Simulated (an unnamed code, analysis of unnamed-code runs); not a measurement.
**The substitutional impurity Ag_Ca in CaO (Fm-3m) at charge −1**

One charge state (−1) of a substitutional impurity in CaO (Fm-3m), run in a cell of 64 host atoms with 1 Ca taken out and 1 Ag put in.

Program: the unnamed code. Level of theory: plane-wave PAW DFT, LDA; relaxation and single points of a defect supercell at fixed charge in a uniform background. Results are calculated unless marked as measured.

### 1. The structure

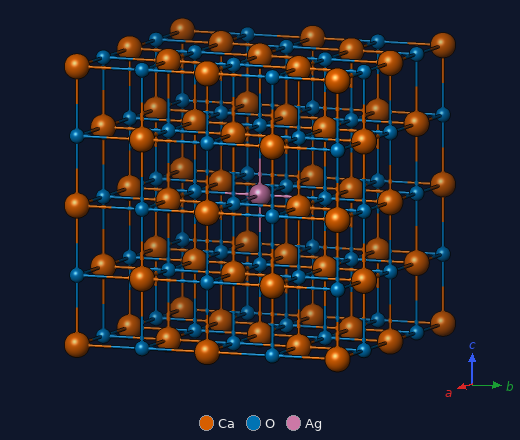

The starting structure, seen slightly off an axis (calcium orange, oxygen blue, silver pink). Some periodic images of atoms are drawn too.

The cell holds 64 atoms: 31 Ca, 32 O and 1 Ag. Its edges and angles: a = 9.416 Å, b = 9.416 Å, c = 9.416 Å, α = 90.0°, β = 90.0°, γ = 90.0°. It derives from CaO (space group Fm-3m). Nearest the centre at fractional (0.500, 0.500, 0.500): Ag57 at 0.00 Å, O63 at 2.35 Å, O62 at 2.35 Å, O61 at 2.35 Å, O31 at 2.35 Å, O46 at 2.35 Å, O53 at 2.35 Å, Ca58 at 3.33 Å. The cell carries charge −1.

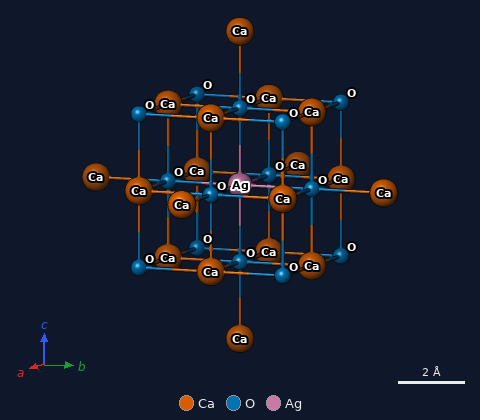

The atoms within 5 Å of the centre.

The host's dielectric constants go in as inputs: 3.86 for the electrons alone, 15.75 with the ions, from a response run on this crystal (DFPT, PBEsol) at that run's own cell.

The cell's shortest repeat is 9.4 Å.

### 2. Geometry, LDA

Each atom starts 0.05 Å or so off its site in a random direction: a symmetric start keeps its symmetry, and would miss off-centre moves and Jahn–Teller distortions. Forces are taken at the zone centre alone. The cell holds 1 electron more than the neutral one, with a uniform background that keeps it neutral on the whole.

File qm1.relax_smeared/input.yaml:

```yaml
crystal:
  lattice:
    - [9.41582367, 0.0, 0.0]
    - [0.0, 9.41582367, 0.0]
    - [0.0, 0.0, 9.41582367]
  atoms:
    - { symbol: Ca, position: [0.0, 0.0, 0.0] }
    - { symbol: Ca, position: [0.0, 0.25, 0.25] }
    - { symbol: Ca, position: [0.25, 0.0, 0.25] }
    - { symbol: Ca, position: [0.25, 0.25, 0.0] }
    - { symbol: O, position: [0.0, 0.0, 0.25] }
    - { symbol: O, position: [0.0, 0.25, 0.0] }
    - { symbol: O, position: [0.25, 0.0, 0.0] }
    - { symbol: O, position: [0.25, 0.25, 0.25] }
    - { symbol: Ca, position: [0.0, 0.0, 0.5] }
    - { symbol: Ca, position: [0.0, 0.25, 0.75] }
    - { symbol: Ca, position: [0.25, 0.0, 0.75] }
    - { symbol: Ca, position: [0.25, 0.25, 0.5] }
    - { symbol: O, position: [0.0, 0.0, 0.75] }
    - { symbol: O, position: [0.0, 0.25, 0.5] }
    - { symbol: O, position: [0.25, 0.0, 0.5] }
    - { symbol: O, position: [0.25, 0.25, 0.75] }
    - { symbol: Ca, position: [0.0, 0.5, 0.0] }
    - { symbol: Ca, position: [0.0, 0.75, 0.25] }
    - { symbol: Ca, position: [0.25, 0.5, 0.25] }
    - { symbol: Ca, position: [0.25, 0.75, 0.0] }
    - { symbol: O, position: [0.0, 0.5, 0.25] }
    - { symbol: O, position: [0.0, 0.75, 0.0] }
    - { symbol: O, position: [0.25, 0.5, 0.0] }
    - { symbol: O, position: [0.25, 0.75, 0.25] }
    - { symbol: Ca, position: [0.0, 0.5, 0.5] }
    - { symbol: Ca, position: [0.0, 0.75, 0.75] }
    - { symbol: Ca, position: [0.25, 0.5, 0.75] }
    - { symbol: Ca, position: [0.25, 0.75, 0.5] }
    - { symbol: O, position: [0.0, 0.5, 0.75] }
    - { symbol: O, position: [0.0, 0.75, 0.5] }
    - { symbol: O, position: [0.25, 0.5, 0.5] }
    - { symbol: O, position: [0.25, 0.75, 0.75] }
    - { symbol: Ca, position: [0.5, 0.0, 0.0] }
    - { symbol: Ca, position: [0.5, 0.25, 0.25] }
    - { symbol: Ca, position: [0.75, 0.0, 0.25] }
    - { symbol: Ca, position: [0.75, 0.25, 0.0] }
    - { symbol: O, position: [0.5, 0.0, 0.25] }
    - { symbol: O, position: [0.5, 0.25, 0.0] }
    - { symbol: O, position: [0.75, 0.0, 0.0] }
    - { symbol: O, position: [0.75, 0.25, 0.25] }
    - { symbol: Ca, position: [0.5, 0.0, 0.5] }
    - { symbol: Ca, position: [0.5, 0.25, 0.75] }
    - { symbol: Ca, position: [0.75, 0.0, 0.75] }
    - { symbol: Ca, position: [0.75, 0.25, 0.5] }
    - { symbol: O, position: [0.5, 0.0, 0.75] }
    - { symbol: O, position: [0.5, 0.25, 0.5] }
    - { symbol: O, position: [0.75, 0.0, 0.5] }
    - { symbol: O, position: [0.75, 0.25, 0.75] }
    - { symbol: Ca, position: [0.5, 0.5, 0.0] }
    - { symbol: Ca, position: [0.5, 0.75, 0.25] }
    - { symbol: Ca, position: [0.75, 0.5, 0.25] }
    - { symbol: Ca, position: [0.75, 0.75, 0.0] }
    - { symbol: O, position: [0.5, 0.5, 0.25] }
    - { symbol: O, position: [0.5, 0.75, 0.0] }
    - { symbol: O, position: [0.75, 0.5, 0.0] }
    - { symbol: O, position: [0.75, 0.75, 0.25] }
    - { symbol: Ag, position: [0.5, 0.5, 0.5] }
    - { symbol: Ca, position: [0.5, 0.75, 0.75] }
    - { symbol: Ca, position: [0.75, 0.5, 0.75] }
    - { symbol: Ca, position: [0.75, 0.75, 0.5] }
    - { symbol: O, position: [0.5, 0.5, 0.75] }
    - { symbol: O, position: [0.5, 0.75, 0.5] }
    - { symbol: O, position: [0.75, 0.5, 0.5] }
    - { symbol: O, position: [0.75, 0.75, 0.75] }
  host:
    repeats: [2, 2, 2]
    atoms:
      - { symbol: Ca, position: [0.0, 0.0, 0.0] }
      - { symbol: Ca, position: [0.0, 0.5, 0.5] }
      # ... 6 more atoms of the perfect host
total_charge: -1
basis:
  ecutwfc: 420
  xc_grid: 2
hamiltonian:
  xc: lda
kpoints:
  mp_grid: { grid: [1, 1, 1] }
scf:
  occupations: { method: fermi_dirac, width: 0.01 }
  max_iter: 60
output:
  forces: true
  charged_corrections:
    epsilon: 3.86
    static_epsilon: 15.75
    defect_position: [0.5, 0.5, 0.5]
relax:
  f_tol: 0.01
  max_steps: 80
  random_displacement: { amplitude: 0.05, seed: 8677 }
checkpoint:
  write: "../qm1.relax_smeared.run"
  compress: false
  write_wavefunctions: true
  write_every: 100000
```

Launch:

```bash
dft run input.yaml --threads 8 --pin off --max-ram 14131MiB --backend cpu --events-out ev --progress --plain --runs-dir out
```

Numbers of over 12 decimals in the logs are rounded to 6 here.

What it wrote:

```text
[... repeated set-up lines and file paths are left out, and long positions are rounded to six places ...]
Engine: dft, aarch64-unknown-linux-gnu
Pseudopotentials: kind: paw
Pseudopotential: Ca, paw, valence charge 10, recommended cutoff 420 eV (normal), Ca.paw
Pseudopotential: O, paw, valence charge 6, recommended cutoff 420 eV (normal), O.paw
Pseudopotential: Ag, paw, valence charge 19, recommended cutoff 420 eV (normal), Ag.paw
Functional definition: SPW92
  exchange = slater_x
  correlation = pw_c
Crystal: 64 atoms, lattice volume = 834.786 Å³
Basis set: ecut = 420 eV, 16279 PW (Γ), exchange–correlation on 128×128×128 points (8 copies of the dense FFT grid, shifted against one another)
Bands: 325, of which v1, the nominal top of the filled ones, is band 261 counted from 1 (260 counted from 0)
Symmetry: 1 space group operations
k-points: 1
Non-local potential: Ca, projectors of the file, l = 0: 3, l = 1: 2, l = 2: 2
Non-local potential: O, projectors of the file, l = 0: 2, l = 1: 2, l = 2: 1
Non-local potential: Ag, projectors of the file, l = 0: 3, l = 1: 2, l = 2: 2, l = 3: 1
PAW form: soft (Blöchl's): semilocal exchange-correlation on the pseudo side does not see the compensation charge
PAW frozen core: Ca, regenerated for the run's functional, and the local potential with it (the file was generated under x = pbe(κ = 0.804, μ = 0.219515), c = pbe(β = 0.066725))
PAW frozen core: O, regenerated for the run's functional, and the local potential with it (the file was generated under x = pbe(κ = 0.804, μ = 0.219515), c = pbe(β = 0.066725))
PAW frozen core: Ag, regenerated for the run's functional, and the local potential with it (the file was generated under x = pbe(κ = 0.804, μ = 0.219515), c = pbe(β = 0.066725))
PAW one-centre angular grid: Ca, 110 points (default); XC on 64 Gauss nodes
PAW one-centre angular grid: O, 110 points (default); XC on 64 Gauss nodes
PAW one-centre angular grid: Ag, 590 points (default); XC on 64 Gauss nodes
Initial density: superposition of atomic densities (neutral atoms scaled as one to the charged cell's electrons: chi_scale 0, normalization atom), corrected by the library's trained network
Initial wavefunctions: pseudopotential atomic-orbital guess
Functional: x = slater, c = lda
SCF iter   1: F=—  HF=-80278.765305 eV  |F-HF|=—  |Δ(HF+E_count)|=         —  Δρ=1.73e-2  dr2=2.33e0  ethr=1.77e-3  ⟨swp⟩=8.0  Hψ=1452  notcnv=0  defer=12
preconditioner: auto → Resta (q_TF=auto, 2.523 Å⁻¹)  ε∞=3.7  [insulator: Δε(μ)=1.820 eV  Ē_g=16.538 eV  σ=0.010 eV  W_gap=1.00  n_scr=250 (ndim 8)  ℏωp=27.3 eV  f_vac=0.000  D(μ)=0.00/eV (n_scr^D=0)  ε∞_Penn≈3.7]
SCF iter   2: F=—  HF=-80278.204877 eV  |F-HF|=—  |Δ(HF+E_count)|=   5.60e-1  Δρ=6.56e-3  dr2=2.60e-1  ethr=4.47e-4  ⟨swp⟩=2.0  Hψ=489  notcnv=0  defer=58
SCF iter   3: F=—  HF=-80278.134484 eV  |F-HF|=—  |Δ(HF+E_count)|=   7.04e-2  Δρ=2.87e-3  dr2=7.09e-2  ethr=4.99e-5  ⟨swp⟩=2.0  Hψ=406  notcnv=0  defer=58
SCF iter   4: F=—  HF=-80278.114065 eV  |F-HF|=—  |Δ(HF+E_count)|=   2.04e-2  Δρ=1.24e-3  dr2=1.47e-2  ethr=1.36e-5  ⟨swp⟩=2.0  Hψ=374  notcnv=0  defer=58
SCF iter   5: F=—  HF=-80278.108966 eV  |F-HF|=—  |Δ(HF+E_count)|=   5.10e-3  Δρ=3.41e-4  dr2=1.06e-3  ethr=2.81e-6  ⟨swp⟩=3.0  Hψ=534  notcnv=0  defer=58
SCF iter   6: F=—  HF=-80278.110977 eV  |F-HF|=—  |Δ(HF+E_count)|=   2.01e-3  Δρ=7.38e-5  dr2=5.08e-5  ethr=2.02e-7  ⟨swp⟩=2.0  Hψ=457  notcnv=0  defer=58
SCF iter   7: F=—  HF=-80278.110974 eV  |F-HF|=—  |Δ(HF+E_count)|=   3.07e-6  Δρ=1.88e-5  dr2=2.71e-6  ethr=9.74e-9  ⟨swp⟩=2.0  Hψ=471  notcnv=0  defer=58
SCF iter   8: F=-80278.110974 eV  HF=-80278.110974 eV  |F-HF|=2.98e-7  |Δ(HF+E_count)|=   9.51e-8  Δρ=7.74e-6  dr2=4.48e-7  ethr=4.79e-10  ⟨swp⟩=4.0  Hψ=856  notcnv=0
SCF 1 converged in 8 iterations: F = -80278.110974 eV  dr2 = 4.48e-7
  greatest PAW one-centre occupation: 1.002 electrons in one spin orbital (limit 2), on the Ag atom at site 56 (counted from 0), in its partial waves of l = 0
relax step   1: F+E_penalty+E_count = -80278.11097402 eV  Δ(F+E_penalty+E_count) = +0.000e0 eV  max|allowed force component| = 1.921e0 eV/Å  Δτ_max = 0.0000 Å  (8 SCF iters, dr2 threshold 2.50e-6 eV, accepted)
[... the SCF cycles and remarks between the steps are left out from here to the last step ...]
relax step   2: F+E_penalty+E_count = -80279.18329516 eV  Δ(F+E_penalty+E_count) = -1.072e0 eV  max|allowed force component| = 9.159e-1 eV/Å  Δτ_max = 0.1943 Å  (6 SCF iters, dr2 threshold 1.00e-4 eV, accepted)
relax step   3: F+E_penalty+E_count = -80279.66862082 eV  Δ(F+E_penalty+E_count) = -4.853e-1 eV  max|allowed force component| = 1.126e-1 eV/Å  Δτ_max = 0.0952 Å  (6 SCF iters, dr2 threshold 5.24e-5 eV, accepted)
relax step   4: F+E_penalty+E_count = -80279.68222911 eV  Δ(F+E_penalty+E_count) = -1.361e-2 eV  max|allowed force component| = 3.444e-3 eV/Å  Δτ_max = 0.0170 Å  (7 SCF iters, dr2 threshold 7.93e-7 eV, accepted)
iter 1 solved again at ethr=4.11e-12 eV; its pass at ethr=3.10e-3 eV (dr2=2.15e-8 eV) is discarded
SCF iter   1: F=—  HF=-80279.682229 eV  |F-HF|=—  |Δ(HF+E_count)|=         —  Δρ=1.81e-6  dr2=2.10e-8  ethr=4.11e-12  ⟨swp⟩=1.0  Hψ=903  notcnv=0  defer=57
SCF iter   2: F=-80279.682229 eV  HF=-80279.682229 eV  |F-HF|=7.42e-10  |Δ(HF+E_count)|=  2.04e-10  Δρ=1.00e-6  dr2=7.73e-9  ethr=4.01e-12  ⟨swp⟩=3.0  Hψ=666  notcnv=0
SCF 5 converged in 2 iterations: F = -80279.682229 eV  dr2 = 7.73e-9
relax step   5: F+E_penalty+E_count = -80279.68222912 eV  Δ(F+E_penalty+E_count) = -2.066e-9 eV  max|allowed force component| = 3.453e-3 eV/Å  Δτ_max = 0.0000 Å  (2 SCF iters, accepted)
NSCF: frozen V_eff on 1 k-points
the band table was solved once a step of the walk had ended and its energy, with any forces and stress, was formed, with the checks that follow a solve (1311 applications of the Hamiltonian). They found nothing against the state; [...]
SCF converged after 2 iterations
Free energy (F): -80279.682229 eV
Harris-Foulkes:  -80279.682229 eV  (|F-HF|=7.42e-10)
Internal energy: -80279.682229 eV  (E = F + TS)
E sigma→0 (E₀):  -80279.682229 eV
Fermi energy:    10.161025 eV
--- Per-component energies (eV) ---
  E_band       = -3129.045416
  E_kinetic    = 14856.461942
  E_local      = -30085.408855  (includes V_loc(G=0)·N_el)
  E_nonlocal   = 3769.990865
  E_hartree    = 10286.682420
  E_xc         = -6781.921316
  E_vxc        = -8601.875129  (∫ρ·V_xc dr)
  E_paw        = -33789.437394  (= ΣΔE_a)
  E_vpaw       = -3641.658790  (= ΣTr[D̂ρ^β])
  E_aug_tail   = 0.080128  (compensation charges beyond the density's cutoff)
  E_ewald      = -38548.734452
  E_core_change = 12.604434  (= ΣΔE_core)
  E_smearing   = -0.000000  (= −TS)
  E_closure    = -0.000000  (closes the sum)
  E_deformation_potential = -20.349741  (in the stress; not in F)
  Σ components = -80279.682229   (vs F -80279.682229, Δ=0.00e0)
--- Forces (eV/Å), atoms counted from 1 ---
  atom   1  Ca     0.00177657     0.00004665    -0.00130258
  atom   2  Ca     0.00219174    -0.00037931    -0.00087825
  [... 9 atoms left out ...]
  atom  12  Ca    -0.00186940     0.00016754    -0.00091033
  [... 18 atoms left out ...]
  atom  31  O     -0.00250612     0.00189640    -0.00024946
  [... 2 atoms left out ...]
  atom  34  Ca     0.00076319     0.00131567     0.00023099
  [... 7 atoms left out ...]
  atom  42  Ca    -0.00022585     0.00125086    -0.00068024
  [... 3 atoms left out ...]
  atom  46  O     -0.00064030    -0.00150581    -0.00052817
  [... 6 atoms left out ...]
  atom  53  O     -0.00067353     0.00038803    -0.00179926
  [... 3 atoms left out ...]
  atom  57  Ag    -0.00260446    -0.00014912     0.00063905
  [... 3 atoms left out ...]
  atom  61  O      0.00030256     0.00057543     0.00158060
  atom  62  O     -0.00021720     0.00214862     0.00060590
  atom  63  O     -0.00099911    -0.00085512    -0.00132399
  [... 1 atom left out ...]
  max |Σ_I F_I| component: 1.74e-5 eV/Å
--- Charged-cell corrections in eV (Makov–Payne, q = -1.000 e, ε = 15.750) ---
  F (periodic)     = -80279.682229  (uncorrected; the corrections below are reported, never added to it)
  E_corr1          = +0.137749  (monopole, q²α_M/2εL)
  F Makov-Payne    = -80279.544480  (F + E_corr1; no measured alignment; for a localised charge, not one spread in a band: unchecked)
  no potential alignment in this run, which stands beside a crystal: run the host's input off dft write-host-input, and read the two finished runs by dft place-levels (neither reads a slab, a wire or a sheet, whose cell leaves a vacuum)
--- Band table (eV) ---
  k-point 0: bands = ["-80.6079", "-44.1984", "-44.1983", "-44.1982", [... 317 left out ...] "16.0163", "16.0433", "16.0434", "16.0988"]
--- Relaxed structure (5 steps of the walk, 5 accepted, 0 SCFs on fresh bases) ---
  F+E_penalty+E_count = -80279.68222912 eV   max|allowed force component| = 3.453e-3 eV/Å
  atoms:
    - { symbol: Ca, position: [-0.000592, 0.000174, 0.000205] }
    - { symbol: Ca, position: [-0.000568, 0.251166, 0.251188] }
    [... 9 atoms left out ...]
    - { symbol: Ca, position: [0.253101, 0.253771, 0.500219] }
    [... 18 atoms left out ...]
    - { symbol: O, position: [0.236750, 0.500146, 0.500190] }
    [... 2 atoms left out ...]
    - { symbol: Ca, position: [0.499442, 0.253767, 0.253795] }
    [... 7 atoms left out ...]
    - { symbol: Ca, position: [0.499439, 0.253745, 0.746635] }
    [... 3 atoms left out ...]
    - { symbol: O, position: [0.499507, 0.237407, 0.500212] }
    [... 6 atoms left out ...]
    - { symbol: O, position: [0.499488, 0.500179, 0.237441] }
    [... 3 atoms left out ...]
    - { symbol: Ag, position: [0.499591, 0.500181, 0.500175] }
    [... 3 atoms left out ...]
    - { symbol: O, position: [0.499463, 0.500160, 0.762955] }
    - { symbol: O, position: [0.499492, 0.762934, 0.500180] }
    - { symbol: O, position: [0.762305, 0.500198, 0.500206] }
    [... 1 atom left out ...]
```

It took 26 s on 8 threads of Arm Neoverse N1, shared host; peak memory 1.2 GiB.

The steps of the relaxation:

| step | energy less that of the first step (eV) | largest force component (eV/Å) |
| --- | --- | --- |
| 1 | 0.0000 | 1.9215 |
| 2 | -1.0723 | 0.9159 |
| 3 | -1.5576 | 0.1126 |
| 4 | -1.5713 | 0.0034 |
| 5 | -1.5713 | 0.0035 |

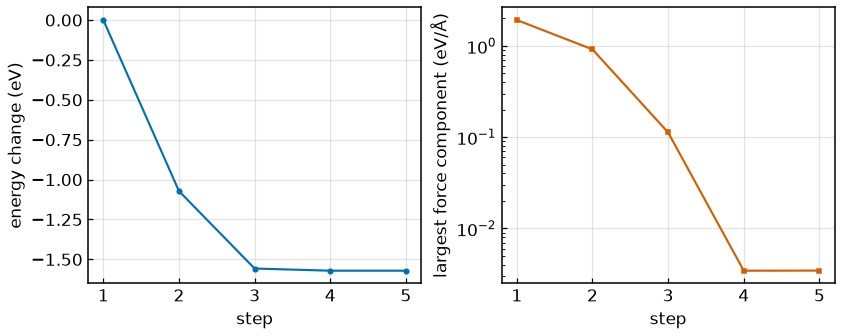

Energy and largest force along the relaxation.

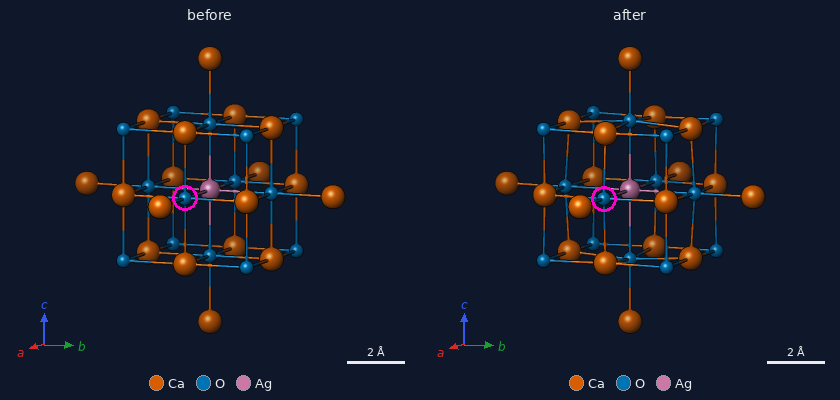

Before and after: the atoms that start within 5 Å of the centre. O63, which moves most, is ringed if it is among them.

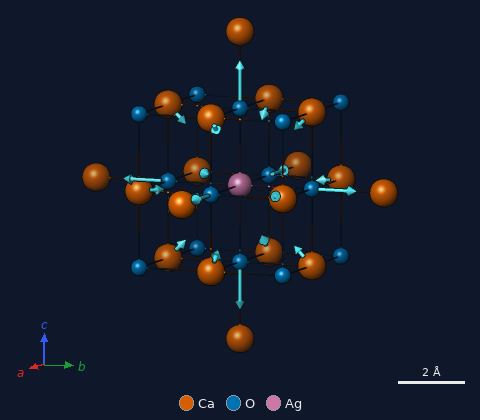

Displacements in the relaxation from the typed sites near the centre, exaggerated, the mean shift taken out; the longest in the cell stands for 0.12 Å.

The atoms that moved most (Å, from the sites as typed, ahead of the random displacement, the mean shift of all atoms taken out):

| atom | dx | dy | dz | length |
| --- | --- | --- | --- | --- |
| O63 | 0.121 | 0.000 | 0.000 | 0.121 |
| O46 | 0.000 | -0.120 | 0.000 | 0.120 |
| O61 | 0.000 | 0.000 | 0.120 | 0.120 |
| O62 | 0.000 | 0.120 | 0.000 | 0.120 |
| O53 | 0.000 | 0.000 | -0.120 | 0.120 |
| O31 | -0.120 | 0.000 | 0.000 | 0.120 |
| Ca59 | -0.034 | 0.000 | -0.034 | 0.048 |
| Ca28 | 0.034 | -0.034 | 0.000 | 0.048 |

The largest force component ends at 0.0035 eV/Å, within the tolerance of 0.01 eV/Å. The energy fell by 1.57 eV, counted from the randomly displaced start.

Neighbours of Ag57 at the end:

| atom | distance (Å) |
| --- | --- |
| O63 | 2.474 |
| O53 | 2.474 |
| O62 | 2.474 |
| O46 | 2.474 |
| O61 | 2.474 |
| O31 | 2.475 |
| Ca59 | 3.280 |
| Ca51 | 3.280 |
| Ca44 | 3.280 |
| Ca60 | 3.280 |
| Ca34 | 3.281 |
| Ca50 | 3.281 |
| Ca58 | 3.282 |
| Ca28 | 3.282 |
| Ca42 | 3.282 |
| Ca19 | 3.282 |

(Part 1 of 2 ends here.)

[Logs are printed without paths, hosts, clocks, repeated set-up lines and the standing remarks that a program may print on its own settings, such as how far it seeks lower states.]

[Hosts, paths, dates, database ids (printed as entryN), source tags and the programs' standing remarks are cut or masked in the printed files.]

[A defect's name tells the site on which it was built; relaxed atoms can leave that site.]

[For some hosts the program warned that the k-mesh of the response run may be too coarse for force constants and the static dielectric constant; such warnings are not shown here.]
